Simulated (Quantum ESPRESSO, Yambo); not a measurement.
**A GW run on MgH2 (P4_2/mnm) in Yambo, with inputs changed**

A base run on MgH2 (P4_2/mnm), then changed inputs.

Main program and level: Yambo 5.3.0; PBE and many-body steps on it, plane waves.

### Step 1. Starting point

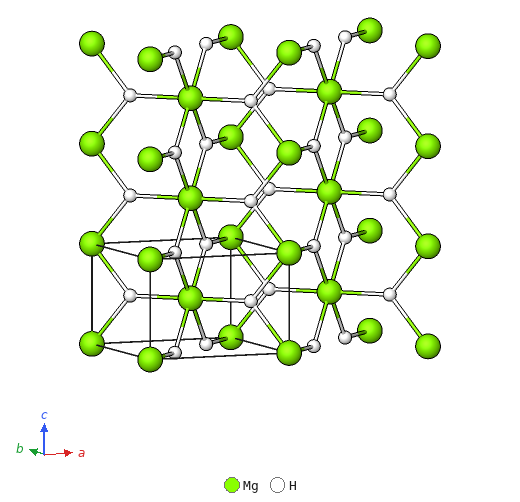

The cell as given, slightly off an axis (magnesium green, hydrogen white). 2×1×3 cells are drawn. Some periodic images of atoms are drawn too.

Structure file:

```
Mg H
1.0
     4.51680    0.00000    0.00000
     0.00000    4.51680    0.00000
     0.00000    0.00000    3.02050
Mg H
2 4
Direct
  0.00000 0.00000 0.00000
  0.50000 0.50000 0.50000
  0.30600 0.30600 0.00000
  0.19400 0.80600 0.50000
  0.69400 0.69400 0.00000
  0.80600 0.19400 0.50000
```

The cell and positions come from the Crystallography Open Database and are kept as given unless a step says otherwise.

### Step 2. Base

This step: Yambo 5.3.0; G0W0 on PBE, plane waves, norm-conserving pseudopotentials.

G0W0 replaces the xc potential by the self-energy, built once from these orbitals. Only a window of levels is corrected, while the sums run over the empty bands that the input names.

File gw2.in:

```
HF_and_locXC
gw0
dyson
ppa
em1d
rim_cut
RandQpts= 1000000
RandGvec= 1 RL
EXXRLvcs= 76 Ry
VXCRLvcs= 304 Ry
Chimod= "HARTREE"
% BndsRnXp
 1 | 173 |
%
NGsBlkXp= 13 Ry
% LongDrXp
 1 | 1 | 1 |
%
% GbndRnge
 1 | 173 |
%
DysSolver= "n"
ExtendOut
PPAPntXp= 27.21138 eV
% QPkrange
 4 | 4 | 11 | 14 |
 18 | 18 | 11 | 14 |
 21 | 21 | 11 | 14 |
 1 | 1 | 11 | 14 |
%
```

The run is started by

```
$ OMP_NUM_THREADS=2 mpirun -n 2 yambo -F gw2.in -J gw2 -C gw2 > gw2.log
```

What it wrote:

```text
 Yambo, version 5.3.0

 [02] CORE Variables Setup
 =========================

  [... cell, symmetries and grids as in the set-up ...]

  [02.05] Energies & Occupations
  ==============================

  [X] === General ===
  [X] Electronic Temperature                        :  0.000000  0.000000 [eV K]
  [X] Bosonic    Temperature                        :  0.000000  0.000000 [eV K]
  [X] Finite Temperature mode                       : no
  [X] El. density                                   :  0.38947E+24 [cm-3]
  [X] Fermi Level                                   :  1.704140 [eV]

  [X] === Gaps and Widths ===
  [X] Conduction Band Min                           :  3.895282 [eV]
  [X] Valence Band Max                              :  0.000000 [eV]
  [X] Filled Bands                                  :  12
  [X] Empty Bands                                   :    13   407
  [X] Direct Gap                                    :  4.665746 [eV]
  [X] Direct Gap localized at k                     :  21
  [X] Indirect Gap                                  :  3.895282 [eV]
  [X] Indirect Gap between kpts                     :   4  18
  [X] Last valence band width                       :  2.647368 [eV]
  [X] 1st conduction band width                     :  5.219411 [eV]

 [03] Transferred momenta grid and indexing
 ==========================================

 IBZ Q-points                                      :  21
 BZ  Q-points                                      :   64

 K/Q-points units:
 rlu = crystal or reduced units; cc = cartesian coordinates; iku = interal k-units

 Q [ 1]         [rlu]:  0.000000  0.000000  0.000000
 Q [ 2]         [rlu]:  0.000000  0.000000  0.250000
 Q [ 3]         [rlu]:  0.000000  0.000000 -0.500000
 Q [ 4]         [rlu]:  0.000000  0.250000  0.000000
 Q [ 5]         [rlu]:  0.000000  0.250000  0.250000
 Q [ 6]         [rlu]:  0.000000  0.250000 -0.500000
 Q [ 7]         [rlu]:  0.000000 -0.500000  0.000000
 Q [ 8]         [rlu]:  0.000000 -0.500000  0.250000
 Q [ 9]         [rlu]:  0.000000 -0.500000 -0.500000
 Q [10]         [rlu]:  0.250000  0.250000  0.000000
     [... 9 further rows ...]
 Q [20]         [rlu]: -0.250000  0.250000 -0.250000
 Q [21]         [rlu]: -0.250000  0.250000  0.500000

 [04] Coloumb potential Random Integration (RIM)
 ===============================================

  [04.01] RIM initialization
  ==========================

  * Diagonal components only detected *

  8 x (sBL volume)        :  0.074561 [a.u.]
  sBZ random points       :  1000000
  Points outside the sBZ  :   7992674
  RL volume               :  0.596489 [a.u.]
  Integrated volume       :  0.597036 [a.u.]

  [04.02] RIM integrals
  =====================

  Gamma point sphere radius             :  0.076346 [a.u.]
  Points outside the sphere             :   799746
  [Int_sBZ(q=0) 1/q^2]*(Vol_sBZ)^(-1/3) =:  7.538312
                                 should be <:  7.795600

  Summary of Coulomb integrals for non-metallic bands |Q|[au] RIM/Bare

  Q [1] 0.100000E-4 0.966996 * Q [4] 0.184031 0.952411
  Q [19] 0.260259 0.994565 * Q [10] 0.260259 0.994039
  Q [2] 0.275196 1.179740 * Q [5] 0.331059 1.091923
  Q [7] 0.368061 0.992365 * Q [20] 0.378771 1.053954
  Q [11] 0.378771 1.053813 * Q [13] 0.411505 0.995853
  Q [8] 0.459567 1.021692 * Q [14] 0.495045 1.016188
  Q [16] 0.520517 0.998458 * Q [3] 0.550392 1.045432
  Q [6] 0.580344 1.037073 * Q [17] 0.588788 1.007986
  Q [21] 0.608823 1.030597 * Q [12] 0.608823 1.030671
  Q [9] 0.662118 1.021843 * Q [15] 0.687217 1.018806
  Q [18] 0.757542 1.012986

 [WARNING] [Xp] User bands 1-173 break level degeneracy

 [05] Dipoles
 ============

  [05.01] Setup: observables and procedures
  =========================================

 [06] Dynamic Dielectric Matrix (PPA)
 ====================================

 [WR./gw2//ndb.pp]---------------------------------------------------------------
  Brillouin Zone Q/K grids (IBZ/BZ)                :   21   64   21   64
  RL vectors                                       :   5981 [WF]
[...]
[r,Vnl] included                                 : yes
  Field direction                                  :  0.577350E-5  0.577350E-5  0.577350E-5
  BZ energy Double Grid                            : no
  BZ energy DbGd points                            : 0
  BZ Q point size factor                           : -1.000000
  X Optical Averaged directions                    : none

 [07] Local Exchange-Correlation + Non-Local Fock
 ================================================

 [VXC] Plane waves :   37211
 [EXS] Plane waves :   4683

 QP @ state[ 1 ] K range:  1  1
 QP @ state[ 1 ] b range:  11  14
 QP @ state[ 2 ] K range:   4   4
 QP @ state[ 2 ] b range:  11  14
 QP @ state[ 3 ] K range:  18  18
 QP @ state[ 3 ] b range:  11  14
 QP @ state[ 4 ] K range:  21  21
 QP @ state[ 4 ] b range:  11  14

 [xc] Functional : Perdew, Burke & Ernzerhof(X)+Perdew, Burke & Ernzerhof(C)
 [xc] LIBXC used to calculate xc functional

 [xc] E_xc :  -17.32084 [Ha]
      E_xc :  -34.64167 [Ry]

  Local XC kind (lXC) : Perdew, Burke & Ernzerhof(X)+Perdew, Burke & Ernzerhof(C)
  Non-Local XC kind (nlXC) : Hartree-Fock

  Corrections @ K [1] :  [eV]
 <11|nlXC|11> = -15.07684  0.70171E-17 <11|lXC|11> = -11.11025  0.18882E-15
 <12|nlXC|12> = -14.78517  0.29259E-16 <12|lXC|12> = -11.48397  0.97713E-20
 <13|nlXC|13> = -2.917208 -0.23266E-18 <13|lXC|13> = -6.816384  0.12528E-32
 <14|nlXC|14> = -5.742535  0.37434E-17 <14|lXC|14> = -9.977685  0.75528E-15

  Corrections @ K [4] :  [eV]
 <11|nlXC|11> = -15.04202 -0.69646E-17 <11|lXC|11> = -11.18512  0.94417E-16
 <12|nlXC|12> = -15.02455 -0.87162E-17 <12|lXC|12> = -11.63013  0.94429E-16
[...]
Corrections @ K [18] :  [eV]
[...]
Corrections @ K [21] :  [eV]
[...]
<12|nlXC|12> = -14.94148 -0.53680E-17 <12|lXC|12> = -11.30453  0.70794E-16
 <13|nlXC|13> = -4.638351  0.12018E-17 <13|lXC|13> = -8.888660 -0.47235E-16
 <14|nlXC|14> = -3.511073 -0.39952E-17 <14|lXC|14> = -7.761150  0.70806E-16

  [07.01] Hartree-Fock occupations report
  =======================================

  [Hartree-Fock] === General ===
  [Hartree-Fock] Electronic Temperature             :  0.000000  0.000000 [eV K]
  [Hartree-Fock] Bosonic    Temperature             :  0.000000  0.000000 [eV K]
  [Hartree-Fock] Finite Temperature mode            : no
  [Hartree-Fock] El. density                        :  0.38947E+24 [cm-3]
  [Hartree-Fock] Fermi Level                        :  1.704140 [eV]

  [Hartree-Fock] === Gaps and Widths ===
  [Hartree-Fock] Conduction Band Min                :  4.179119 [eV]
  [Hartree-Fock] Valence Band Max                   : -0.019702 [eV]
  [Hartree-Fock] Filled Bands                       :  12
  [Hartree-Fock] Empty Bands                        :    13   407
  [Hartree-Fock] Direct Gap                         :  4.665748 [eV]
  [Hartree-Fock] Direct Gap localized at k          :  12
  [Hartree-Fock] Indirect Gap                       :  4.198821 [eV]
  [Hartree-Fock] Indirect Gap between kpts          :   3  12
  [Hartree-Fock] Last valence band width            :  4.632971 [eV]
  [Hartree-Fock] 1st conduction band width          :  4.935574 [eV]

 [08] Dyson equation: Newton solver
 ==================================

  [08.01] G0W0 (W PPA)
  ====================

  [  GW  ] Bands range     :    1  173
  [GW/PPA] G damping       :  0.100000 [eV]

  QP @ state[ 1 ] K range:  1  1
  QP @ state[ 1 ] b range:  11  14
  QP @ state[ 2 ] K range:   4   4
  QP @ state[ 2 ] b range:  11  14
  QP @ state[ 3 ] K range:  18  18
  QP @ state[ 3 ] b range:  11  14
  QP @ state[ 4 ] K range:  21  21
  QP @ state[ 4 ] b range:  11  14

   Sc/G bands                                       :    1  173
   Sc/G damping                                     :  0.100000 ev
   Sc bands terminator                              : no
   Sx RL components                                 :   4683

   QP @ state[ 1 ] K range                          :  1  1
   QP @ state[ 1 ] b range                          :  11  14
   QP @ state[ 2 ] K range                          :   4   4
   QP @ state[ 2 ] b range                          :  11  14
   QP @ state[ 3 ] K range                          :  18  18
   QP @ state[ 3 ] b range                          :  11  14
   QP @ state[ 4 ] K range                          :  21  21
   QP @ state[ 4 ] b range                          :  11  14
   GF energies kind                                 : Perdew, Burke & Ernzerhof(X)+Perdew, Burke & Ernzerhof(C)
   GF WF`s kind                                     : Perdew, Burke & Ernzerhof(X)+Perdew, Burke & Ernzerhof(C)
   Xs energies kind                                 : Perdew, Burke & Ernzerhof(X)+Perdew, Burke & Ernzerhof(C)
   Xs WF`s kind                                     : Perdew, Burke & Ernzerhof(X)+Perdew, Burke & Ernzerhof(C)

 [11] Game Over & Game summary
```

It took 7.2 min on 2 MPI ranks of Arm Neoverse V1, shared host; peak memory 1.2 GiB.

This step gave:

| Quantity | Value |
| --- | --- |
| G0W0 gap on the mesh | 5.955 eV |
| starting gap on the mesh | 3.895 eV |
| k of the valence top | 0, 0.25, 0 |
| k of the conduction bottom | -0.5, -0.5, -0.5 |
| least direct G0W0 gap on the computed points | 6.762 eV |
| Z at the valence top | 0.7866 |
| Z at the conduction bottom | 0.8244 |

The gap on the mesh goes from 3.90 eV to 5.96 eV, a correction of +2.06 eV.

### Step 3. Field direction

gw6.in, as its differences from gw2.in of step 2:

```diff
@@ -16,3 +16,3 @@
 % LongDrXp
- 1 | 1 | 1 |
+ 0 | 0 | 1 |
 %
```

The run is started by

```
$ OMP_NUM_THREADS=2 mpirun -n 2 yambo -F gw6.in -J gw6 -C gw6 > gw6.log
```

What it wrote:

```text
 Yambo, version 5.3.0

 [02] CORE Variables Setup
 =========================

  [... cell, symmetries and grids as in the set-up ...]

  [02.05] Energies & Occupations
  ==============================

  [X] === General ===
  [X] Electronic Temperature                        :  0.000000  0.000000 [eV K]
  [X] Bosonic    Temperature                        :  0.000000  0.000000 [eV K]
  [X] Finite Temperature mode                       : no
  [X] El. density                                   :  0.38947E+24 [cm-3]
  [X] Fermi Level                                   :  1.704140 [eV]

  [X] === Gaps and Widths ===
  [X] Conduction Band Min                           :  3.895282 [eV]
  [X] Valence Band Max                              :  0.000000 [eV]
  [X] Filled Bands                                  :  12
  [X] Empty Bands                                   :    13   407
  [X] Direct Gap                                    :  4.665746 [eV]
  [X] Direct Gap localized at k                     :  21
  [X] Indirect Gap                                  :  3.895282 [eV]
  [X] Indirect Gap between kpts                     :   4  18
  [X] Last valence band width                       :  2.647368 [eV]
  [X] 1st conduction band width                     :  5.219411 [eV]

 [03] Transferred momenta grid and indexing
 ==========================================

 IBZ Q-points                                      :  21
 BZ  Q-points                                      :   64

 K/Q-points units:
 rlu = crystal or reduced units; cc = cartesian coordinates; iku = interal k-units

 Q [ 1]         [rlu]:  0.000000  0.000000  0.000000
 Q [ 2]         [rlu]:  0.000000  0.000000  0.250000
 Q [ 3]         [rlu]:  0.000000  0.000000 -0.500000
[...]
[Hartree-Fock] Valence Band Max                   : -0.019702 [eV]
  [Hartree-Fock] Filled Bands                       :  12
  [Hartree-Fock] Empty Bands                        :    13   407
  [Hartree-Fock] Direct Gap                         :  4.665748 [eV]
  [Hartree-Fock] Direct Gap localized at k          :  12
  [Hartree-Fock] Indirect Gap                       :  4.198821 [eV]
  [Hartree-Fock] Indirect Gap between kpts          :   3  12
  [Hartree-Fock] Last valence band width            :  4.632971 [eV]
  [Hartree-Fock] 1st conduction band width          :  4.935574 [eV]

 [08] Dyson equation: Newton solver
 ==================================

  [08.01] G0W0 (W PPA)
  ====================

  [  GW  ] Bands range     :    1  173
  [GW/PPA] G damping       :  0.100000 [eV]

[...]
QP @ state[ 3 ] K range:  18  18
  QP @ state[ 3 ] b range:  11  14
  QP @ state[ 4 ] K range:  21  21
  QP @ state[ 4 ] b range:  11  14

   Sc/G bands                                       :    1  173
   Sc/G damping                                     :  0.100000 ev
   Sc bands terminator                              : no
   Sx RL components                                 :   4683

   QP @ state[ 1 ] K range                          :  1  1
   QP @ state[ 1 ] b range                          :  11  14
   QP @ state[ 2 ] K range                          :   4   4
   QP @ state[ 2 ] b range                          :  11  14
   QP @ state[ 3 ] K range                          :  18  18
   QP @ state[ 3 ] b range                          :  11  14
   QP @ state[ 4 ] K range                          :  21  21
   QP @ state[ 4 ] b range                          :  11  14
   GF energies kind                                 : Perdew, Burke & Ernzerhof(X)+Perdew, Burke & Ernzerhof(C)
   GF WF`s kind                                     : Perdew, Burke & Ernzerhof(X)+Perdew, Burke & Ernzerhof(C)
   Xs energies kind                                 : Perdew, Burke & Ernzerhof(X)+Perdew, Burke & Ernzerhof(C)
   Xs WF`s kind                                     : Perdew, Burke & Ernzerhof(X)+Perdew, Burke & Ernzerhof(C)

 [11] Game Over & Game summary
```

The job ended after 7 min (2 MPI ranks; peak memory 1.2 GiB).

Numbers from this step:

* G0W0 gap on the mesh: 5.956 eV
* starting gap on the mesh: 3.895 eV
* k of the valence top: 0, 0.25, 0
* k of the conduction bottom: -0.5, -0.5, -0.5
* least direct G0W0 gap on the computed points: 6.763 eV
* Z at the valence top: 0.7868
* Z at the conduction bottom: 0.8246

Against G0W0 in Yambo (4×4×4 mesh, 173 bands, screening to 176.9 eV, Godby-Needs plasmon pole), the gap moves by +0.001 eV.

### Step 4. A database that isn't there

gw8.in, as its differences from gw6.in of step 3:

```diff
@@ -16,3 +16,3 @@
 % LongDrXp
- 0 | 0 | 1 |
+ 1 | 1 | 1 |
 %
@@ -30 +30,2 @@
 %
+GfnQPdb= "E < ./none/ndb.QP"
```

The run is started by

```
$ OMP_NUM_THREADS=2 mpirun -n 2 yambo -F gw8.in -J gw8,gw2_W -C gw8 > gw8.log
```

What it wrote:

```text
 Yambo, version 5.3.0

 [02] CORE Variables Setup
 =========================

  [... cell, symmetries and grids as in the set-up ...]

  [02.05] Energies & Occupations
  ==============================

  [X] === General ===
  [X] Electronic Temperature                        :  0.000000  0.000000 [eV K]
  [X] Bosonic    Temperature                        :  0.000000  0.000000 [eV K]
  [X] Finite Temperature mode                       : no
  [X] El. density                                   :  0.38947E+24 [cm-3]
  [X] Fermi Level                                   :  1.704140 [eV]

  [X] === Gaps and Widths ===
  [X] Conduction Band Min                           :  3.895282 [eV]
  [X] Valence Band Max                              :  0.000000 [eV]
  [X] Filled Bands                                  :  12
  [X] Empty Bands                                   :    13   407
  [X] Direct Gap                                    :  4.665746 [eV]
  [X] Direct Gap localized at k                     :  21
  [X] Indirect Gap                                  :  3.895282 [eV]
  [X] Indirect Gap between kpts                     :   4  18
  [X] Last valence band width                       :  2.647368 [eV]
  [X] 1st conduction band width                     :  5.219411 [eV]

 [03] Transferred momenta grid and indexing
 ==========================================

 IBZ Q-points                                      :  21
 BZ  Q-points                                      :   64

 K/Q-points units:
 rlu = crystal or reduced units; cc = cartesian coordinates; iku = interal k-units

 Q [ 1]         [rlu]:  0.000000  0.000000  0.000000
 Q [ 2]         [rlu]:  0.000000  0.000000  0.250000
 Q [ 3]         [rlu]:  0.000000  0.000000 -0.500000
[...]
[... 9 further rows ...]
 Q [20]         [rlu]: -0.250000  0.250000 -0.250000
 Q [21]         [rlu]: -0.250000  0.250000  0.500000

 [04] Coloumb potential Random Integration (RIM)
 ===============================================

 Summary of Coulomb integrals for non-metallic bands |Q|[au] RIM/Bare

 Q [1] 0.100000E-4 0.966996 * Q [4] 0.184031 0.952411
 Q [19] 0.260259 0.994565 * Q [10] 0.260259 0.994039
 Q [2] 0.275196 1.179740 * Q [5] 0.331059 1.091923
[...]
Q [21] 0.608823 1.030597 * Q [12] 0.608823 1.030671
 Q [9] 0.662118 1.021843 * Q [15] 0.687217 1.018806
 Q [18] 0.757542 1.012986

 [WARNING] [Xp] User bands 1-173 break level degeneracy

 [05] External/Internal QP corrections
 =====================================

 [06] Dipoles
 ============

  [06.01] Setup: observables and procedures
  =========================================

 [07] Dynamic Dielectric Matrix (PPA)
 ====================================

   Sc/G bands                                       :    1  173
   Sc/G damping                                     :  0.100000 ev
   Sc bands terminator                              : no
   Sx RL components                                 :   4683

   QP @ state[ 1 ] K range                          :  1  1
   QP @ state[ 1 ] b range                          :  11  14
   QP @ state[ 2 ] K range                          :   4   4
   QP @ state[ 2 ] b range                          :  11  14
   QP @ state[ 3 ] K range                          :  18  18
   QP @ state[ 3 ] b range                          :  11  14
   QP @ state[ 4 ] K range                          :  21  21
   QP @ state[ 4 ] b range                          :  11  14
   GF energies kind                                 : Perdew, Burke & Ernzerhof(X)+Perdew, Burke & Ernzerhof(C)
   GF WF`s kind                                     : Perdew, Burke & Ernzerhof(X)+Perdew, Burke & Ernzerhof(C)
   Xs energies kind                                 : Perdew, Burke & Ernzerhof(X)+Perdew, Burke & Ernzerhof(C)
   Xs WF`s kind                                     : Perdew, Burke & Ernzerhof(X)+Perdew, Burke & Ernzerhof(C)

 [12] Game Over & Game summary
```

Run time: 2.9 min. Hardware: 2 MPI ranks; peak memory 1.1 GiB.

The run ended normally, though the input holds a fault or crude settings.

The fault put into this input: a database that isn't there. It printed a gap of 5.96 eV, the value of the sound run: the program fell back on what its files hold, so an unchanged gap is no proof of convergence.

### Step 5. The runs together

Times are wall times on 2 MPI ranks of Arm Neoverse V1, shared host, good to a factor of about two.

| run | mesh | bands | screening cutoff (eV) | DFT gap (eV) | gap on the mesh (eV) | direct (eV) | time |
| --- | --- | --- | --- | --- | --- | --- | --- |
| base | 4×4×4 | 173 | 176.9 | 3.895 | 5.955 | 6.762 | 7.2 min |
| field direction | 4×4×4 | 173 | 176.9 | 3.895 | 5.956 | 6.763 | 7 min |

### Step 6. Outcome

```yaml
base: 5.955 eV
field_direction: 5.956 eV
known_limits: not at the basis limit; coarse k mesh
```

What this shows: Field direction: no change against base (keys changed: LongDrXp). Bands and cutoff are finite, so the gap is not at the basis limit. The miss can reach some tenths of an eV and take either sign; the mesh is an error of its own. A denser mesh or path gives a starting gap of 3.76 eV: the GW mesh misses a band edge, so its gaps are not the fundamental one. The 4×4×4 mesh is coarse for this cell, which bears on the long-range parts of exchange and screening.

[Paths, hosts, dates, memory and timing lines, banners, echoed tables and standing remarks are left out of the program output.]

[Logs are printed without paths, hosts, clocks, repeated set-up lines and the standing remarks that a program may print on its own settings, such as how far it seeks lower states.]

[Runs of the session that timed out or met a known fault of the program may be left out.]

[Hosts, paths, dates, database ids (printed as entryN), source tags and the programs' standing remarks are cut or masked in the printed files.]

[This study's Quantum ESPRESSO runs used version 7.5.]
